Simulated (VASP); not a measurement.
# Gap, carriers and strain in BaC2, part 2 of 10

Wanted: where the band edges of BaC2 lie, how heavy the carriers are and how strain moves the gap. The start is a computed cell from the Materials Project.

VASP 6.6.1, plane waves and PAW; the level of theory is named at each step.

So far, least gap on mesh and path (eV): step 3 (bands on a dense mesh) 1.47.

**4. Effective masses**

Level of this step: LDA; plane waves and PAW (Ba_sv, C) (VASP).

Masses follow from the curvature at each edge; two step lengths test the parabola and the numerical noise.

File INCAR:

```
SYSTEM = BaC2
PREC = Accurate
ENCUT = 520
EDIFF = 1E-08
NELM = 100
ISMEAR = 0
SIGMA = 0.02
LREAL = .FALSE.
ALGO = Normal
GGA = CA
NBANDS = 15
LORBIT = 11
LWAVE = .FALSE.
LCHARG = .FALSE.
KPAR = 4
```

File POSCAR:

```
BaC2
1.0
   -2.2035210000      2.2035210000      3.6344930000
    2.2035210000     -2.2035210000      3.6344930000
    2.2035210000      2.2035210000     -3.6344930000
Ba C
1 2
Direct
    0.0000000000      0.0000000000      0.0000000000
    0.5865157192      0.5865157192      0.0000000000
    0.4134842808      0.4134842808      0.0000000000
```

File KPOINTS:

```
Automatic mesh
0
Gamma
10 10 10
0 0 0
```

File KPOINTS_OPT:

```
points round the band edges
26
Reciprocal
  0.5000000000   0.0000000000   0.0000000000 1
  0.5000000000   0.5000000000   0.0000000000 1
  0.5028056101  -0.0028056101  -0.0028056101 1
  0.4971943899   0.0028056101   0.0028056101 1
  0.4971943899   0.0028056101  -0.0028056101 1
  0.5028056101  -0.0028056101   0.0028056101 1
  0.4953724198  -0.0046275802   0.0046275802 1
  0.5046275802   0.0046275802  -0.0046275802 1
  0.5105210378  -0.0105210378  -0.0105210378 1
  0.4894789622   0.0105210378   0.0105210378 1
  0.4894789622   0.0105210378  -0.0105210378 1
  0.5105210378  -0.0105210378   0.0105210378 1
  0.4826465742  -0.0173534258   0.0173534258 1
  0.5173534258   0.0173534258  -0.0173534258 1
  0.5028056101   0.4971943899  -0.0028056101 1
  0.4971943899   0.5028056101   0.0028056101 1
  0.4971943899   0.5028056101  -0.0028056101 1
  0.5028056101   0.4971943899   0.0028056101 1
  0.4953724198   0.4953724198   0.0046275802 1
  0.5046275802   0.5046275802  -0.0046275802 1
  0.5105210378   0.4894789622  -0.0105210378 1
  0.4894789622   0.5105210378   0.0105210378 1
  0.4894789622   0.5105210378  -0.0105210378 1
  0.5105210378   0.4894789622   0.0105210378 1
  0.4826465742   0.4826465742   0.0173534258 1
  0.5173534258   0.5173534258  -0.0173534258 1
```

Potentials, in the order of the species: Ba_sv and C (LDA family, release 64).

Launch:

```sh
$ mpirun -np 4 vasp_std
```

The program printed:

```text
[... set-up lines as in an earlier step ...]
 entering main loop
       N       E                     dE             d eps       ncg     rms          rms(c)
DAV:   1     0.821070506404E+02    0.82107E+02   -0.82327E+03  3060   0.105E+03
DAV:   2    -0.193455538616E+02   -0.10145E+03   -0.94702E+02  4222   0.193E+02
DAV:   3    -0.251467953648E+02   -0.58012E+01   -0.57806E+01  4091   0.487E+01
DAV:   4    -0.252691348947E+02   -0.12234E+00   -0.12230E+00  4470   0.696E+00
DAV:   5    -0.252714190307E+02   -0.22841E-02   -0.22841E-02  4144   0.708E-01    0.890E+00
DAV:   6    -0.219535250757E+02    0.33179E+01   -0.72004E+00  3802   0.136E+01    0.438E+00
DAV:   7    -0.217575040197E+02    0.19602E+00   -0.16910E+00  4531   0.698E+00    0.187E+00
DAV:   8    -0.217535153830E+02    0.39886E-02   -0.22988E-01  3732   0.269E+00    0.561E-01
DAV:   9    -0.217428541983E+02    0.10661E-01   -0.42844E-02  3991   0.124E+00    0.944E-02
DAV:  10    -0.217433202541E+02   -0.46606E-03   -0.34327E-03  3885   0.350E-01    0.986E-02
DAV:  11    -0.217433443548E+02   -0.24101E-04   -0.23296E-04  4071   0.105E-01    0.147E-02
DAV:  12    -0.217433445344E+02   -0.17956E-06   -0.24984E-05  3951   0.336E-02    0.143E-02
DAV:  13    -0.217433439004E+02    0.63394E-06   -0.60548E-06  4006   0.157E-02    0.307E-03
DAV:  14    -0.217433439208E+02   -0.20418E-07   -0.55453E-07  3858   0.493E-03    0.242E-03
DAV:  15    -0.217433439051E+02    0.15765E-07   -0.33662E-08  4040   0.128E-03    0.709E-04
DAV:  16    -0.217433439046E+02    0.47021E-09   -0.37142E-09  2720   0.378E-04
   1 F= -.21743344E+02 E0= -.21743344E+02  d E =-.130926E-24
 Start KPOINTS_OPT (optional k-point list driver)
k-point batch [1-26\26]
       N       E                     dE             ncg
DAV:   1     0.168071090316E+04   -0.15029E+05      780
DAV:   2    -0.714937946619E+03   -0.23956E+04     1057
DAV:   3    -0.845391629111E+03   -0.13045E+03     1079
DAV:   4    -0.848026977991E+03   -0.26353E+01     1142
DAV:   5    -0.848064632997E+03   -0.37655E-01     1088
DAV:   6    -0.848064983177E+03   -0.35018E-03     1128
DAV:   7    -0.848064985828E+03   -0.26516E-05     1102
DAV:   8    -0.848064985850E+03   -0.21286E-07      903
DAV:   9    -0.848064985852E+03   -0.24552E-08      810
```

It took 41 s on 4 MPI ranks of Intel Xeon Platinum 8259CL at 2.50GHz (Skylake/Cascade Lake), shared host; peak memory 1.2 GiB.

Parts of OUTCAR (step 4):

```text
The static configuration has the point symmetry D_4h.

 Found    102 irreducible k-points:

   NELECT =      18.0000    total number of electrons

 E-fermi :   0.2373

 k-point     1 :       0.0000    0.0000    0.0000
  band No.  band energies     occupation
    ...
      5     -10.8732      2.00000
      6      -2.2314      2.00000
      7      -1.6180      2.00000
      8      -0.7610      2.00000
      9      -0.7610      2.00000
     10       3.2856      0.00000
     11       3.2856      0.00000
     12       3.7720      0.00000
     13       4.7438      0.00000
     14       5.9257      0.00000
    ...

 k-point     2 :       0.1000    0.0000    0.0000
  band No.  band energies     occupation
    ...
      5     -10.8550      2.00000
      6      -2.4187      2.00000
      7      -1.4533      2.00000
      8      -0.8517      2.00000
      9      -0.8023      2.00000
     10       3.3234      0.00000
     11       3.4092      0.00000
     12       3.9057      0.00000
     13       4.9759      0.00000
     14       6.1322      0.00000
    ...

  Total       -1.3851254     -1.3851254     -1.3987899      0.0000000      0.0000000      0.0000000
  in kB      -31.4384734    -31.4384734    -31.7486212      0.0000000      0.0000000      0.0000000
  external PRESSURE =     -31.5418560 kB  Pullay stress =       0.0000000 kB

 POSITION                                       TOTAL-FORCE (eV/Angst)
 -----------------------------------------------------------------------------------
      0.00000      0.00000      0.00000        -0.000000     -0.000000      0.000000
      0.00000      0.00000      4.26337        -0.000000     -0.000000      0.001855
      0.00000      0.00000      3.00561         0.000000      0.000000     -0.001855
 -----------------------------------------------------------------------------------
    total drift:                               -0.000000     -0.000000      0.000000

  FREE ENERGIE OF THE ION-ELECTRON SYSTEM (eV)
  ---------------------------------------------------
  free  energy   TOTEN  =       -21.7433439046 eV

  energy  without entropy=      -21.7433439046  energy(sigma->0) =      -21.74334390

 total charge
# of ion       s       p       d       tot
------------------------------------------
    1        2.004   5.618   0.215   7.837
    2        0.922   1.573   0.000   2.495
    3        0.922   1.573   0.000   2.495
--------------------------------------------------
tot          3.849   8.764   0.215  12.827

[... 8 parts as in an earlier step ...]

[... 5 further parts left out ...]
```

Numbers from this step:

```yaml
scf_cycles: 16
bands: 15
irreducible_k_points: 102
fermi_energy: 0.2373 eV
pressure: -3.154 GPa
least_direct_gap_at_k: 0.4826, 0.4826, 0.01735
```

Central differences; holes have negative curvature. Effective masses along the Cartesian axes:

```tsv
edge	band from the gap	direction	step (Å⁻¹)	mass (electron masses)
VBM	-1	x	0.008	-85.26
VBM	-1	y	0.008	-8.613
VBM	-1	z	0.008	-0.4701
VBM	-1	x	0.03	-81.6
VBM	-1	y	0.03	-8.602
VBM	-1	z	0.03	-0.4716
CBM	1	x	0.008	0.5809
CBM	1	y	0.008	0.5809
CBM	1	z	0.008	0.3845
CBM	1	x	0.03	0.5812
CBM	1	y	0.03	0.5812
CBM	1	z	0.03	0.3851
```

At -3.2 GPa the cell is away from the equilibrium volume of this level: left free, it would shrink.

**5. Bands with spin-orbit coupling**

This step: LDA, spin-orbit coupling; plane waves and PAW (Ba_sv, C) (VASP 6.6.1).

Spin-orbit coupling can split and shift the band edges, more so for heavy elements, so the bands are solved again with spinors.

File INCAR:

```
SYSTEM = BaC2
PREC = Accurate
ENCUT = 520
EDIFF = 1E-06
NELM = 100
ISMEAR = 0
SIGMA = 0.02
LREAL = .FALSE.
ALGO = Normal
GGA = CA
LNONCOLLINEAR = .TRUE.
MAGMOM = 0 0 0 0 0 0 0 0 0
NBANDS = 30
GGA_COMPAT = .FALSE.
LASPH = .TRUE.
LSORBIT = .TRUE.
LORBIT = 11
LWAVE = .FALSE.
LCHARG = .FALSE.
KPAR = 4
ISIF = 2
```

POSCAR is that of step 4.

KPOINTS is that of step 4.

File KPOINTS_OPT:

```
Line mode
16
Line-mode
Reciprocal
  0.00000000   0.00000000   0.00000000 GAMMA
  0.00000000   0.00000000   0.50000000 X

  0.00000000   0.00000000   0.50000000 X
 -0.18378782   0.18378782   0.50000000 Y

 -0.18378782   0.18378782   0.50000000 Y
 -0.34189391   0.34189391   0.34189391 S

 -0.34189391   0.34189391   0.34189391 S
  0.00000000   0.00000000   0.00000000 GAMMA

  0.00000000   0.00000000   0.00000000 GAMMA
  0.50000000   0.50000000  -0.50000000 Z

  0.50000000   0.50000000  -0.50000000 Z
  0.34189391   0.65810609  -0.34189391 S1

  0.34189391   0.65810609  -0.34189391 S1
  0.00000000   0.50000000   0.00000000 N

  0.00000000   0.50000000   0.00000000 N
  0.25000000   0.25000000   0.25000000 P

  0.25000000   0.25000000   0.25000000 P
  0.50000000   0.50000000  -0.18378782 Y1

  0.50000000   0.50000000  -0.18378782 Y1
  0.50000000   0.50000000  -0.50000000 Z

  0.00000000   0.00000000   0.50000000 X
  0.25000000   0.25000000   0.25000000 P
```

Launch:

```sh
$ mpirun -np 4 vasp_ncl
```

The program printed:

```text
[... set-up lines as in an earlier step ...]
 entering main loop
       N       E                     dE             d eps       ncg     rms          rms(c)
DAV:   1     0.924212309188E+02    0.92421E+02   -0.80207E+03  6120   0.105E+03
DAV:   2    -0.175351678422E+02   -0.10996E+03   -0.10386E+03  8594   0.209E+02
DAV:   3    -0.252620218261E+02   -0.77269E+01   -0.76841E+01  7782   0.558E+01
DAV:   4    -0.254713829053E+02   -0.20936E+00   -0.20913E+00  9824   0.868E+00
DAV:   5    -0.254736199600E+02   -0.22371E-02   -0.22366E-02  7756   0.877E-01    0.890E+00
DAV:   6    -0.221410869249E+02    0.33325E+01   -0.66267E+00  7438   0.137E+01    0.445E+00
DAV:   7    -0.219547567803E+02    0.18633E+00   -0.18599E+00  8286   0.777E+00    0.188E+00
DAV:   8    -0.219592148855E+02   -0.44581E-02   -0.34732E-01  7658   0.339E+00    0.665E-01
DAV:   9    -0.219440576114E+02    0.15157E-01   -0.56055E-02  7994   0.160E+00    0.122E-01
DAV:  10    -0.219449368256E+02   -0.87921E-03   -0.74045E-03  8372   0.448E-01    0.134E-01
DAV:  11    -0.219448678843E+02    0.68941E-04   -0.36056E-04  7750   0.135E-01    0.556E-02
DAV:  12    -0.219448926868E+02   -0.24802E-04   -0.10524E-04  7330   0.687E-02    0.171E-02
DAV:  13    -0.219448917382E+02    0.94860E-06   -0.76857E-06  8258   0.201E-02
   1 F= -.21944892E+02 E0= -.21944892E+02  d E =-.303885E-24  mag=     0.0000    -0.0000     0.0000
 Start KPOINTS_OPT (optional k-point list driver)
k-point batch [1-102\176]
       N       E                     dE             ncg
DAV:   1    -0.444382291330E+04   -0.44307E+05     6120
DAV:   2    -0.148507859906E+05   -0.10407E+05     8400
DAV:   3    -0.155867933396E+05   -0.73601E+03     7902
DAV:   4    -0.156093705480E+05   -0.22577E+02     9844
DAV:   5    -0.156096348040E+05   -0.26426E+00     7970
DAV:   6    -0.156096417002E+05   -0.68963E-02     9910
DAV:   7    -0.156096417565E+05   -0.56300E-04     7768
DAV:   8    -0.156096417571E+05   -0.52885E-06     6598
k-point batch [103-176\176]
       N       E                     dE             ncg
DAV:   1     0.998669532738E+04   -0.43101E+05     4440
DAV:   2     0.257467572903E+04   -0.74120E+04     6350
DAV:   3     0.208634871084E+04   -0.48833E+03     5616
DAV:   4     0.207223510646E+04   -0.14114E+02     7352
DAV:   5     0.207210035954E+04   -0.13475E+00     5896
DAV:   6     0.207209516382E+04   -0.51957E-02     7500
DAV:   7     0.207209513418E+04   -0.29643E-04     5542
DAV:   8     0.207209513376E+04   -0.42020E-06     5158
```

It took 4.1 min on 4 MPI ranks; peak memory 2.9 GiB.

From OUTCAR (step 5):

```text
   k-points           NKPTS =    102   k-points in BZ     NKDIM =    102   number of bands    NBANDS=     30

   NELECT =      18.0000    total number of electrons

 E-fermi :   0.2396

 k-point     1 :       0.0000    0.0000    0.0000
  band No.  band energies     occupation
    ...
     14      -1.6176      1.00000
     15      -0.7841      1.00000
     16      -0.7841      1.00000
     17      -0.7321      1.00000
     18      -0.7321      1.00000
     19       3.2699      0.00000
     20       3.2699      0.00000
     21       3.2962      0.00000
     22       3.2962      0.00000
     23       3.7687      0.00000
    ...

  Total       -1.4000677     -1.4000677     -1.4020368      0.0000000      0.0000000      0.0000000
  in kB      -31.7776220    -31.7776220    -31.8223168      0.0000000      0.0000000      0.0000000
  external PRESSURE =     -31.7925202 kB  Pullay stress =       0.0000000 kB

 POSITION                                       TOTAL-FORCE (eV/Angst)
 -----------------------------------------------------------------------------------
      0.00000      0.00000      0.00000         0.000000      0.000000      0.000000
      0.00000      0.00000      4.26337         0.000000      0.000000      0.010856
      0.00000      0.00000      3.00561        -0.000000     -0.000000     -0.010856
 -----------------------------------------------------------------------------------
    total drift:                                0.000000     -0.000000     -0.000000

  FREE ENERGIE OF THE ION-ELECTRON SYSTEM (eV)
  ---------------------------------------------------
  free  energy   TOTEN  =       -21.9448917382 eV

  energy  without entropy=      -21.9448917382  energy(sigma->0) =      -21.94489174

 Spin-Orbit-Coupling matrix elements
 Ion:    1  E_soc:     -0.4034414
 Ion:    2  E_soc:     -0.0000324
 Ion:    3  E_soc:     -0.0000324

 magnetization (x)
# of ion       s       p       d       tot
------------------------------------------
    1        0.000  -0.000   0.000  -0.000
    2        0.000   0.000   0.000   0.000
    3        0.000   0.000   0.000   0.000
--------------------------------------------------
tot          0.000  -0.000   0.000  -0.000

 magnetization (y)
# of ion       s       p       d       tot
------------------------------------------
    1       -0.000   0.000   0.000   0.000
    2        0.000   0.000   0.000   0.000
    3        0.000   0.000   0.000   0.000
--------------------------------------------------
tot         -0.000   0.000   0.000   0.000

 magnetization (z)
# of ion       s       p       d       tot
------------------------------------------
    1        0.000   0.000  -0.000   0.000
    2        0.000   0.000   0.000   0.000
    3        0.000   0.000   0.000   0.000
--------------------------------------------------
tot          0.000   0.000  -0.000   0.000

[... 7 parts as in an earlier step ...]

[... 9 further parts left out ...]
```

LASPH is switched on together with spin-orbit coupling, so the change from the scalar run holds both.

This step gave:

| Quantity | Value |
| --- | --- |
| SCF cycles | 13 |
| bands | 30 |
| free energy (TOTEN) | -21.94 eV |
| Fermi energy | 0.2396 eV |
| pressure | -3.179 GPa |
| least gap on mesh and path | 1.463 eV |
| least direct gap on mesh and path | 2.175 eV |
| least direct gap at k | 0.06667, 0.06667, 0.4333 |

The spin moment in the PAW sphere vanishes on all atoms.

On-site spin-orbit energy by atom:

```tsv
atom	on-site spin-orbit energy (eV)
Ba1	-0.403
C2	0.000
C3	0.000
```

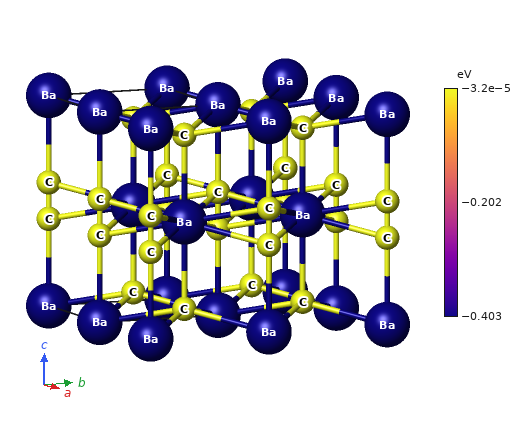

Atoms coloured by on-site spin-orbit energy. 2×2×1 conventional cells are drawn. Some periodic images of atoms are drawn too.

The electronic bands at the labelled points (eV, zero at the valence-band top; v1 is the highest filled band, c1 the lowest empty one):

```tsv
point	v4	v3	v2	v1	c1	c2	c3	c4
Γ	-0.89	-0.89	-0.84	-0.84	3.17	3.17	3.19	3.19
X	-0.89	-0.89	-0.72	-0.72	1.46	1.46	5.47	5.47
Y	-1.23	-1.23	-0.48	-0.48	2.72	2.72	5.45	5.45
S	-1.47	-1.47	-0.37	-0.37	4.20	4.20	4.92	4.92
Γ	-0.89	-0.89	-0.84	-0.84	3.17	3.17	3.19	3.19
Z	-0.96	-0.96	-0.23	-0.23	2.60	2.60	5.80	5.80
S1	-1.47	-1.47	-0.37	-0.37	4.20	4.20	4.92	4.92
N	-1.67	-1.67	0.00	0.00	4.70	4.70	5.19	5.19
P	-1.07	-1.07	-0.02	-0.02	2.99	2.99	3.01	3.01
Y1	-1.23	-1.23	-0.48	-0.48	2.72	2.72	5.45	5.45
Z	-0.96	-0.96	-0.23	-0.23	2.60	2.60	5.80	5.80
jump to X	-0.89	-0.89	-0.72	-0.72	1.46	1.46	5.47	5.47
P	-1.07	-1.07	-0.02	-0.02	2.99	2.99	3.01	3.01
```

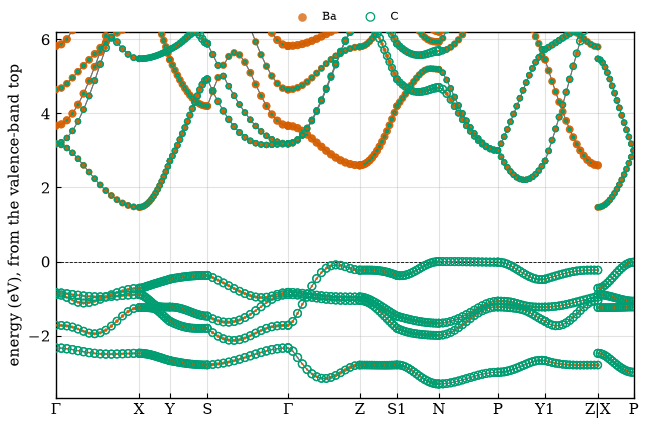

Electronic bands along the path; dots are coloured as in the legend, and their area grows with the weight.

(Continued in part 3 of 10.)

[Lines on the potential files, build, host, timing and source positions are cut from VASP's logs without a mark.]

[Logs are printed without paths, hosts, clocks, repeated set-up lines and the standing remarks that a program may print on its own settings, such as how far it seeks lower states.]

[Hosts, paths, dates, database ids (printed as entryN), source tags and the programs' standing remarks are cut or masked in the printed files.]

[In band tables of VASP the shares of atoms and orbitals are scaled to a sum of 1 inside the atoms' spheres.]
